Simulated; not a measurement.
# How the atoms of GaSe vibrate

GaSe (space group P6₃/mmc, No. 194). The arrows show how the atoms move in two of the vibrations at the zone centre; half a period later all arrows turn round. Modes computed with PBEsol by linear response (a plane-wave cutoff of 420 eV and 9 × 9 × 2 k-points), at the computed lattice constants.

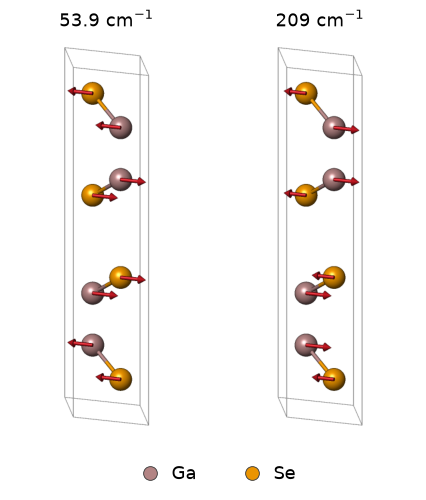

The mode at 53.9 cm⁻¹ is twofold, so the motion can also point elsewhere; in it Se has 53 % of the kinetic energy. The mode at 209 cm⁻¹ is twofold, so the motion can also point elsewhere; in it Ga has 53 % of the kinetic energy.

Its layers are held together partly by dispersion forces, which PBEsol leaves out, so spacings and soft modes between them are uncertain.

The run (DFPT phonons, PBEsol, GaSe, 8 atoms, k-mesh 9×9×2, cutoff 420 eV) took 5 s on 1 × NVIDIA GB200 with 16 threads of Arm Neoverse V2, shared host.
